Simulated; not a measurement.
# Effective band structure of PrSn3, part 2 of 2

Wanted: the spectral function A(k,E) of PrSn3 along the parent's path. Spin–orbit coupling is left out of the bands unless a step names it.

DFT, LDA+U, plane-wave PAW, default files, scalar-relativistic.

So far: Starting point; Effective bands.

In doubt: a part-filled 4f shell, where there is one, can sit in one of many states, so energies may not be the lowest and differences between runs may mislead; derivatives with an open 4f shell can jump between states, which bears on forces and vibrations.

## Step 2: Effective bands (continued)

Sums over each group's atoms; a table of it gives point samples, which can step over narrow peaks. Table of DOS of the group by E, zero at the Fermi level; values in states/eV:

| E (eV) | Sn2: Sn 5p | Sn2: Sn 5s | Pr1: Pr 5d | Pr1: Pr 4f | Pr1: Pr 6s | Sn2: Sn 4d | Pr1: Pr 5p |
| --- | --- | --- | --- | --- | --- | --- | --- |
| -12.5 | 0 | 0 | 0 | 0 | 0 | 0 | 0 |
| -10.0 | 0.0879 | 0.320 | 0.0119 | 1.8e-4 | 0.121 | 2.2e-4 | 0 |
| -7.5 | 0.434 | 1.61 | 0.305 | 0.0308 | 0.0553 | 0.00655 | 0 |
| -5.0 | 0.00298 | 0.0530 | 0.00445 | 0.00124 | 9.8e-6 | 0 | 0 |
| -2.5 | 2.08 | 0.117 | 0.964 | 0.0213 | 0.0188 | 0.00847 | 0 |
| 0.0 | 1.39 | 0.284 | 0.577 | 0.123 | 0.0364 | 0.00572 | 0 |

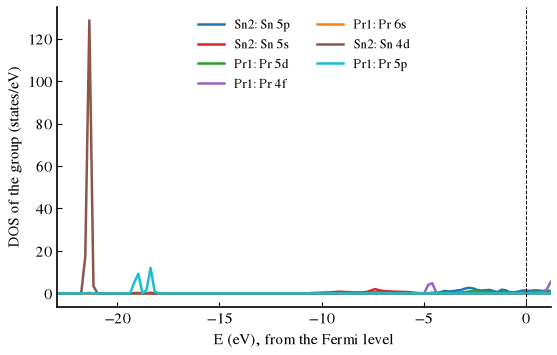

DOS of the group against E.

Simulated valence spectra by photon energy, shown to 13 eV, since a deeper line would dwarf them at some energies; the 100 % can be that line's tail at the edge; this run's widths, added to any smearing of the DOS itself: Gaussian 0.1 eV, Lorentzian 0.1 eV plus 0.03 an eV of depth. Table of intensity by binding energy, zero at the Fermi level; values in % of the maximum within 13 eV:

| binding energy (eV) | 21.2 eV | 150 eV | 250 eV | 1486.7 eV | 8047.8 eV |
| --- | --- | --- | --- | --- | --- |
| -1 | 1.05 | 0.109 | 0.170 | 1.12 | 1.29 |
| 0 | 33.7 | 2.00 | 2.43 | 14.7 | 26.0 |
| 1 | 66.2 | 2.37 | 3.17 | 26.8 | 50.3 |
| 2 | 75.9 | 1.97 | 2.85 | 27.5 | 47.4 |
| 3 | 74.4 | 2.21 | 3.09 | 28.8 | 50.6 |
| 4 | 30.7 | 6.28 | 6.69 | 18.5 | 26.9 |
| 5 | 11.7 | 16.2 | 16.3 | 19.5 | 12.0 |
| 6 | 14.8 | 3.67 | 4.06 | 17.7 | 46.8 |
| 7 | 23.7 | 2.78 | 3.40 | 26.4 | 79.5 |
| 8 | 13.7 | 1.24 | 1.66 | 15.5 | 45.1 |
| 9 | 12.2 | 1.07 | 1.50 | 15.8 | 47.1 |
| 10 | 3.44 | 0.572 | 0.879 | 9.01 | 24.9 |
| 11 | 0.671 | 0.176 | 0.423 | 4.15 | 5.83 |
| 12 | - | 0.128 | 0.415 | 4.22 | 4.05 |

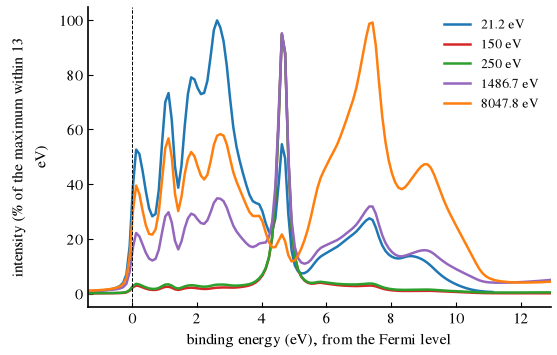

Intensity, plotted against binding energy.

Maxima picked by a test of local sharpness, so broad peaks and shoulders can be missing; peaks within 0.45 eV of a curve's cut are left out. Valence peaks, by row:

| photon energy (eV) | binding energy (eV) | height (% of the maximum within 13 eV) | main shell | its share (%) |
| --- | --- | --- | --- | --- |
| 21.2 | 8.6 | 13.74 | Pr 5d | 66.9 |
| 21.2 | 7.35 | 27.61 | Pr 5d | 71.57 |
| 21.2 | 4.65 | 56.83 | Pr 4f | 83.86 |
| 21.2 | 2.6 | 100 | Pr 5d | 57.87 |
| 21.2 | 1.85 | 79.63 | Pr 5d | 62.1 |
| 21.2 | 1.1 | 74.16 | Pr 5d | 58.9 |
| 21.2 | 0.15 | 53.63 | Pr 5d | 57.46 |
| 150 | 21.4 | 29.02 | Sn 4d | 99.1 |
| 150 | 19 | 5.028 | Pr 5p | 83.87 |
| 150 | 18.45 | 4.838 | Pr 5p | 88.17 |
| 150 | 4.65 | 100 | Pr 4f | 99.75 |
| 250 | 21.4 | 194.2 | Sn 4d | 99.81 |
| 250 | 19.05 | 12 | Pr 5p | 55.76 |
| 250 | 5.8 | 4.334 | Pr 4f | 72.98 |
| 250 | 4.65 | 100 | Pr 4f | 99.53 |
| 1487 | 21.4 | 2036 | Sn 4d | 99.73 |
| 1487 | 19.05 | 176.1 | Pr 5p | 68.37 |
| 1487 | 18.45 | 159.3 | Pr 5p | 77.11 |
| 1487 | 9.05 | 15.88 | Sn 5s | 61.51 |
| 1487 | 7.4 | 32.16 | Sn 5s | 68.17 |
| 1487 | 4.65 | 100 | Pr 4f | 93.97 |
| 1487 | 2.65 | 34.94 | Sn 5p | 56.14 |
| 1487 | 1.85 | 29.37 | Sn 5p | 46.34 |
| 1487 | 1.1 | 30.01 | Sn 5p | 45.59 |
| 1487 | 0.15 | 22.43 | Sn 5p | 44.47 |
| 8048 | 21.4 | 894.2 | Sn 4d | 98.39 |
| 8048 | 19 | 359.4 | Pr 5p | 92.93 |
| 8048 | 18.45 | 356 | Pr 5p | 94.9 |
| 8048 | 9.05 | 47.41 | Sn 5s | 83.06 |
| 8048 | 7.4 | 100 | Sn 5s | 88.36 |
| 8048 | 4.65 | 21.79 | Pr 4f | 40.64 |
| 8048 | 2.75 | 58.34 | Sn 5p | 72.55 |
| 8048 | 1.85 | 51.87 | Sn 5p | 54.97 |
| 8048 | 1.1 | 57.12 | Sn 5p | 50.18 |
| 8048 | 0.15 | 39.81 | Sn 5p | 52.5 |

Sums over each group's atoms; left-over states aren't shared out by site. Site centres, by row:

| group | element | shell | occupied states | centre of occupied part (eV) | centre up to the window's top (eV) |
| --- | --- | --- | --- | --- | --- |
| Pr1 | Pr | 6s | 0.4106 | -7.006 | -6.042 |
| Pr1 | Pr | 5p | 5.811 | -18.74 | -18.74 |
| Pr1 | Pr | 5d | 2.951 | -3.58 | -2.296 |
| Pr1 | Pr | 4f | 2.116 | -4.563 | -1.155 |
| Sn2 | Sn | 5s | 4.455 | -6.779 | -6.167 |
| Sn2 | Sn | 5p | 7.039 | -3.523 | -2.639 |
| Sn2 | Sn | 4d | 29.97 | -21.37 | -21.36 |

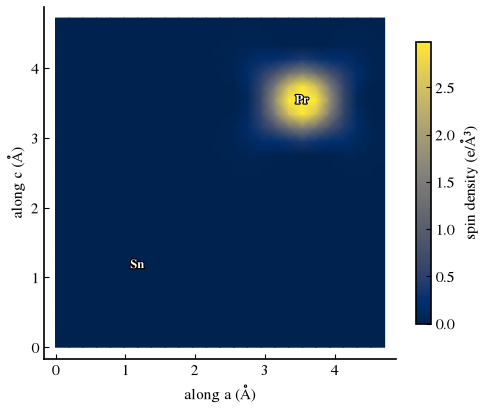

Spin density in the ac plane at fractional y = 0.000, with atoms of Pr and Sn within 0.2 Å of it. The map starts off the cell's origin, so that atoms lie inside it.

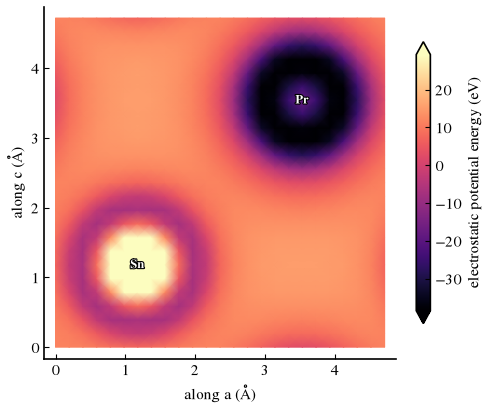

Electrostatic potential energy in the ac plane at fractional y = 0.000, with atoms of Pr and Sn within 0.2 Å of it. With pseudopotentials it is smooth inside the atoms' cores, unlike the true potential. The map starts off the cell's origin, so that atoms lie inside it.

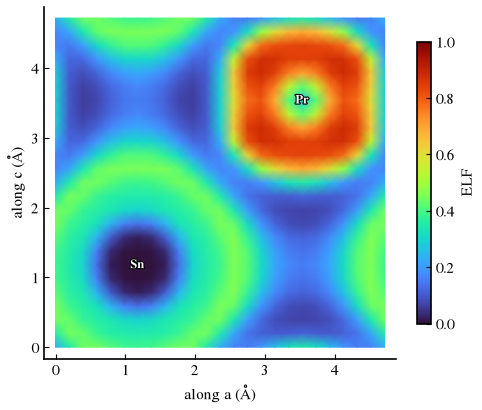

ELF in the ac plane at fractional y = 0.000, with atoms of Pr and Sn within 0.2 Å of it. It is the smooth field of the valence electrons, not physical close to the nuclei. The map starts off the cell's origin, so that atoms lie inside it.

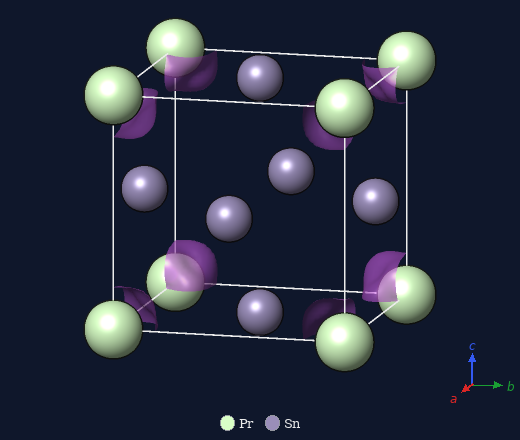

Surface of ELF = 0.81.

Recipe: projected DOS times atomic cross section and asymmetry factor (unpolarised light, 90° from the beam), occupied states only, Fermi edge at 300 K, a Lorentzian width of 0.1 eV growing by 0.03 eV per eV of binding energy, and a resolution of 0.1 eV. Curves are cut 10 eV under the photon energy, above any shell that the free atom's threshold puts out of reach, or at the lower edge of the window: 11.2 eV at 21.2 eV, 23.1 eV at 150 eV, 23.1 eV at 250 eV, 23.1 eV at 1486.7 eV and 23.1 eV at 8047.8 eV. A star in tables and legends marks shells that hold the states left over by the projection (0.2 % of the filled ones), a stand-in for orbitals that the files don't project on. Matrix elements of the solid and inelastic losses aren't modelled, nor non-dipole terms, which matter above 3 keV.

How the area divides among the shells (%):

| shell | 21.2 eV | 150 eV | 250 eV | 1486.7 eV | 8047.8 eV |
| --- | --- | --- | --- | --- | --- |
| Pr 5p | 0.0 | 7.1 | 3.9 | 7.5 | 28.4 |
| Pr 5d | 54.0 | 0.5 | 0.7 | 1.2 | 1.2 |
| Pr 4f | 7.5 | 52.1 | 17.6 | 1.8 | 0.2 |
| Sn 5s | 0.2 | 5.1 | 2.1 | 2.4 | 13.3 |
| Sn 5p | 38.1 | 2.4 | 1.3 | 2.2 | 6.3 |
| Sn 4d | 0.0 | 32.6 | 74.4 | 84.8 | 50.3 |

Cross sections used, in Mb an electron:

| shell | 21.2 eV | 150 eV | 250 eV | 1486.7 eV | 8047.8 eV |
| --- | --- | --- | --- | --- | --- |
| Pr 5p | - | 0.031 | 0.018 | 0.0016 | 4.3e-5 |
| Pr 5d | 2.7 | 0.0057 | 0.0069 | 5.3e-4 | 3.8e-6 |
| Pr 4f | 0.48 | 0.57 | 0.23 | 0.0012 | 1.2e-6 |
| Sn 5s | 0.0091 | 0.020 | 0.010 | 6.1e-4 | 2.4e-5 |
| Sn 5p | 0.64 | 0.0077 | 0.0049 | 3.7e-4 | 7.9e-6 |
| Sn 4d | - | 0.036 | 0.074 | 0.0037 | 1.7e-5 |

States with weight above 0.08 nearest the zero at Γ of the zone, within the window kept, -9.0 to 1.7 eV (levels that the program groups as degenerate share a row):

| E (eV) | weight, total | spin |
| --- | --- | --- |
| -4.76 | 0.46 | up |
| 0.69 | 0.15 | up |
| 1.07 | 0.18 | up |
| 1.08 | 0.37 | up |
| 1.32 | 0.35 | down |
| 1.39 | 0.52 | up |
| 1.40 | 0.17 | down |
| 1.59 | 0.27 | up |

States with weight above 0.08 nearest the zero at X of the zone, within the window kept, -9.0 to 1.7 eV (levels that the program groups as degenerate share a row):

| E (eV) | weight, total | spin |
| --- | --- | --- |
| -2.79 | 0.09 | down |
| 0.69 | 0.34 | up |
| 1.07 | 0.09 | up |
| 1.08 | 0.73 | up |
| 1.25 | 0.44 | down |
| 1.32 | 0.74 | down |
| 1.39 | 0.49 | up |
| 1.40 | 0.08 | down |
| 1.41 | 0.51 | down |
| 1.59 | 0.24 | up |

States with weight above 0.08 nearest the zero at U of the zone, within the window kept, -9.0 to 1.7 eV (levels that the program groups as degenerate share a row):

| E (eV) | weight, total | spin |
| --- | --- | --- |
| -2.31 | 0.60 | down |
| 0.40 | 0.31 | up |
| 0.45 | 0.31 | down |
| 1.25 | 0.23 | up |
| 1.33 | 0.22 | up |
| 1.36 | 0.24 | up |
| 1.43 | 0.20 | up |
| 1.45 | 0.13 | down |
| 1.52 | 0.21 | up |
| 1.65 | 0.28 | up |

States with weight above 0.08 nearest the zero at K of the zone, within the window kept, -9.0 to 1.7 eV (levels that the program groups as degenerate share a row):

| E (eV) | weight, total | spin |
| --- | --- | --- |
| -2.31 | 0.60 | down |
| 0.40 | 0.31 | up |
| 0.45 | 0.31 | down |
| 1.25 | 0.23 | up |
| 1.33 | 0.22 | up |
| 1.36 | 0.24 | up |
| 1.43 | 0.20 | up |
| 1.45 | 0.13 | down |
| 1.52 | 0.21 | up |
| 1.65 | 0.28 | up |

At the Fermi level the DOS is 2.58 states/eV a cell, and on the broadened curves Sn 5p holds 56 % of the total there.

## Step 3: Other settings

This step: DFT, LDA+U, plane-wave PAW, default files, scalar-relativistic; changed: scf.occupations.method = "tetrahedron_uncorrected", scf.lower_state_search = "full", scf.convergence.dr2_threshold = 0.0001.

Other settings are tried.

input.yaml reads:

```yaml
crystal:
  lattice:
    - [4.716, 0.0, 0.0]
    - [0.0, 4.716, 0.0]
    - [0.0, 0.0, 4.716]
  atoms:
    - { symbol: Pr, position: [0.0, 0.0, 0.0], spin: 2.0 }
    - { symbol: Sn, position: [0.5, 0.5, 0.0] }
    - { symbol: Sn, position: [0.5, 0.0, 0.5] }
    - { symbol: Sn, position: [0.0, 0.5, 0.5] }
magnetization:
  spin_polarized: true
kpoints:
  mp_grid: { grid: [8, 8, 8] }
scf:
  occupations: { method: tetrahedron_uncorrected }
  n_extra_bands: 10
  lower_state_search: full
  convergence: { dr2_threshold: 0.0001 }
hamiltonian:
  xc: lda
  pseudopotentials: { kind: paw }
  hubbard: [{ species: Pr, l: f, u_eff: 6 }]
output:
  forces: true
  stress: true
  eigenstates:
    kpoints:
      - [0.0, 0.0, 0.0]
      - [0.0, 0.25, 0.0]
      - [0.0, 0.5, 0.0]
      - [0.0, -0.25, 0.0]
      - [0.125, 0.0, 0.125]
      - [0.25, 0.0, 0.25]
      # [... 10 more points ...]
      - [0.5, 0.0, 0.0]
      - [0.25, 0.0, 0.0]
    e_range: [-9.0, 4.0]
    unfold: { supercell_matrix: [[-1, 1, 1], [1, -1, 1], [1, 1, -1]] }
```

Run with:

```
dft run input.yaml --threads 4 --pin off --max-ram 8192MiB --backend cpu --events-out ev --progress --plain --runs-dir out
```

Numbers of over 12 decimals in the logs are rounded to 6 here.

Output:

```text
Warning: scf.convergence.dr2_threshold = 1e-4 eV is looser than this run's default, which is 1e-7 eV or tighter. The error in the forces grows as the threshold's square root, so leave the key out unless less accurate forces are enough
Warning: output.stress: scf.convergence.dr2_threshold = 1e-4 eV is looser than the 4e-10 eV advised for a printed stress (1e-10 eV for each atom of the cell: 4). What an SCF threshold leaves in a stress goes as its square root, and in the free energy as the threshold itself, and one threshold admits the most on a small cell: [figures from the program's tests cut] Set scf.convergence.dr2_threshold to 4e-10 eV or tighter. The threshold is an SCF's pass mark: one that does not reach it within its budget of iterations ends unconverged, or closes short of it on a stop that the run arms, and scf.convergence.dr2_threshold's page says what that costs each kind of run
Pr: projections on atomic orbitals take those of the free atom [Kr 4d10] 4f3 5s2 5p6 5d0 6s2, of charge +0.00 (hamiltonian.pseudopotentials.projection_atoms); the dataset's partial waves leave at most 1.4e-3 of an orbital's norm unspanned inside its sphere
Sn: projections on atomic orbitals take those of the free atom [Kr] 4d10 5s2 5p2, of charge +0.00 (hamiltonian.pseudopotentials.projection_atoms); the dataset's partial waves leave at most 5.0e-6 of an orbital's norm unspanned inside its sphere
scf.n_extra_bands = 10 over 28 filled bands (N_el = 55.0): the run solves 38 bands
the run goes by scf.lower_state_search full: where its kind and settings allow, a search for a lower-energy state can add stability tests and further SCF calculations, which can take many times as long as the SCF (see the manual's entry of the key); standard usually adds fewer, off none
Engine: dft, x86_64-unknown-linux-gnu
Pseudopotentials: kind: paw
Pseudopotential: Pr, paw, valence charge 13, recommended cutoff 420 eV (normal), Pr.paw
Pseudopotential: Sn, paw, valence charge 14, recommended cutoff 420 eV (normal), Sn.paw
Functional definition: SPW92
  exchange = slater_x
  correlation = pw_c
Crystal: 4 atoms, lattice volume = 104.887 Å³
Basis set: ecut = 420 eV, 2103 PW (Γ)
Bands: 38, of which v1, the nominal top of the filled ones, is band 28 counted from 1 (27 counted from 0)
Symmetry: 48 space group operations
Space group: Pm-3m (ITA 221), of the structure as read, at distance tolerance 4.7e-5 Å
Magnetic group: BNS 221.92 (UNI 1594), of the structure as read, at distance tolerance 4.7e-5 Å
k-points: 35 of 512
Non-local potential: Pr, projectors of the file, l = 0: 3, l = 1: 2, l = 2: 2, l = 3: 3
Non-local potential: Sn, projectors of the file, l = 0: 2, l = 1: 2, l = 2: 2, l = 3: 2
[...]
WARN: the run was ended behind the SCF: a stop ahead of an NSCF pass. The result of record stands; what else was asked for is given out only as far as it was finished by then, or is formed of that. The run will not end as completed
SCF converged after 2 iterations
Magnetization: 2.0561 μB (28.5280 up, 26.4720 down)
Absolute magnetization: 2.0994 μB (∫|ρ↑−ρ↓|, with the PAW one-centre terms)
Spin contamination: 0.0981 ħ² per cell (⟨S²⟩ above its minimum at these occupations)
Per-site moments (μB) at R_I (Å): [(2.018284, 1.375570), (-0.00110447, 1.375570), (-0.00681777, 1.375570), (-0.00110447, 1.375570)]
Free energy (F): -24391.539927 eV
Harris-Foulkes:  -24391.539927 eV  (|F-HF|=9.75e-8)
Internal energy: -24391.539561 eV  (E = F + TS)
E sigma→0 (E₀):  -24391.539927 eV
Entropy (-TS):   -0.000366 eV (-0.092 meV/atom)
Fermi energy:    12.602582 eV
--- Per-component energies (eV) ---
  E_band       = -207.685156
  E_kinetic    = 913.671870
  E_local      = -2881.361624  (includes V_loc(G=0)·N_el)
  E_nonlocal   = -24.507409
  E_hartree    = 1700.666965
  E_xc         = -1363.426889
  E_vxc        = -546.448785  (∫ρ·V_xc dr)
  E_hubbard    = 0.389756  (on-site DFT+U / exact-exchange correction)
  E_vhub       = -5.513736  (the Hubbard potential's part of the band-sum identity)
  E_paw        = -17442.775246  (= ΣΔE_a)
  E_vpaw       = -1064.861872  (= ΣTr[D̂ρ^β])
  E_aug_tail   = -0.000002  (compensation charges beyond the density's cutoff)
  E_ewald      = -5296.042169
  E_core_change = 1.845187  (= ΣΔE_core)
  E_smearing   = -0.000366  (= −TS)
  E_closure    = -0.000000  (closes the sum)
  Σ components = -24391.539927   (vs F -24391.539927, Δ=0.00e0)
--- Forces (eV/Å), atoms counted from 1 ---
  atom   1  Pr     0.00000000     0.00000000     0.00000000
  atom   2  Sn     0.00000000     0.00000000    -0.00000000
  atom   3  Sn     0.00000000     0.00000000     0.00000000
  atom   4  Sn     0.00000000     0.00000000     0.00000000
  max |Σ_I F_I| component: 3.12e-29 eV/Å
--- Stress (GPa, compression-positive) ---
       -1.942712       0.000000       0.000000
        0.000000      -1.827426       0.000000
        0.000000       0.000000      -1.942712
  P = ⅓ Tr σ = -1.9043 GPa (-19.043 kbar)
--- Band table (eV; the first three rows and the last of 150) ---
  k-point 0 ↑: bands = [... 24 lower, 9.8038, 9.8038, 9.8053, 13.3245, 13.7099, 13.7182, 13.7182, 14.0448, ... 6 higher]
  k-point 1 ↑: bands = [... 24 lower, 9.7993, 9.8010, 10.1443, 12.9279, 12.9912, 13.1998, 13.7390, 13.8006, ... 6 higher]
  k-point 2 ↑: bands = [... 24 lower, 9.7682, 9.7696, 10.8939, 11.7346, 12.5444, 12.7558, 13.7909, 13.8313, ... 6 higher]
  k-point 74 ↓: bands = [... 24 lower, 9.5563, 9.5722, 14.5904, 14.8354, 15.0082, 15.0082, 15.1767, 15.2412, ... 6 higher]
Occupation matrices written to <dir>
Error: SIGTERM received: cancelled by the caller ahead of an NSCF pass, in an analysis behind the self-consistent cycle: that cycle's result was reported, and what else the deck asks for behind it is given out only as far as it was finished by then, or is formed of that: a new run makes the rest, from the state that this one saved, where it saved one
```

Run time: 4.6 min. Hardware: 4 threads of Intel Xeon 6975P-C (Granite Rapids), shared host; peak memory 3 GiB.

The run was cut off at the time limit after its SCF loop had closed; no result of it is taken.

The program's message: “Error: SIGTERM received: cancelled by the caller ahead of an NSCF pass, in an analysis behind the self-consistent cycle: that cycle's result was reported, and what else the deck asks for behind it is …”

## Step 4: Summary of results

```yaml
least_gap_of_the_main_run_on_its_meshes_and_path: under 0.05 eV or none
weight_of_the_stored_levels_near_the_edges_6_ev_each_way_at_most_held_by_levels_of_under_half_a_state: 71 %, in 17.7 levels a point
strongest_listed_peak_within_13_ev_of_the_zero_at_1486p7_ev: 4.7 eV binding, mostly Pr 4f
strongest_listed_peak_within_13_ev_of_the_zero_at_21p2_ev: 2.6 eV binding, mostly Pr 5d
pr_4f_centre_of_the_filled_part: -4.56 eV (2.1 states an atom)
```

In PrSn3, 5 % of the unfolded weight of the stored levels near the edges (6 eV each way at most) lies in levels of weight 0.8 or more, which follow one band of the small cell, and 71 % in levels under 0.5; close or degenerate levels can share a band's weight without a visible splitting, and the cell has no clear gap on its mesh. At 21.2 eV the valence spectrum has its highest listed peaks within 10.8 eV at 0.1 eV (Pr 5d), 1.1 eV (Pr 5d), 1.9 eV (Pr 5d), 2.6 eV (Pr 5d) and 4.7 eV (Pr 4f). At 1486.7 eV the valence spectrum has its highest listed peaks within 13 eV at 1.1 eV (mixed, Sn 5p leading), 1.9 eV (mixed, Sn 5p leading), 2.6 eV (Sn 5p), 4.7 eV (Pr 4f) and 7.4 eV (Sn 5s), and the deeper Sn 4d line at 21.4 eV is higher still (without the spin–orbit splitting that a measurement shows). The shell named is the one with most of the intensity, cross sections included, not always the one with most states there. In the main run, from 1486.7 eV towards hard X-rays the Sn 5s share grows by 11 points, as its cross section falls more slowly with photon energy than those of the shells it gains on. The state is magnetic, reached from one typed start; no other magnetic start was tried. Band theory can't give the multiplets or the screened and unscreened peaks that open f shells show in photoemission, so the f part is a rough guide. Spin–orbit coupling is left out, which matters for the heavy atoms here. The small cell is a construct: the lattice that results if the sites told apart by the superstructure are taken as alike. No such crystal need exist. Point labels of the unfolded spectra are those of the small cell's ideal zone; band tables of other cells use their own zones, and a strained cell shifts the points a little. In an ordered cell, fractional weights come from the new period, which folds the small cell's bands onto each other and mixes them.

[Logs are printed without paths, hosts, clocks, repeated set-up lines and the standing remarks that a program may print on its own settings, such as how far it seeks lower states.]

[Hosts, paths, dates, database ids (printed as entryN), source tags and the programs' standing remarks are cut or masked in the printed files.]

[Maps of the electrostatic potential energy from the program leave out the sawtooth potential of an applied field or a dipole correction, so their vacuum need not be flat; work functions include it.]
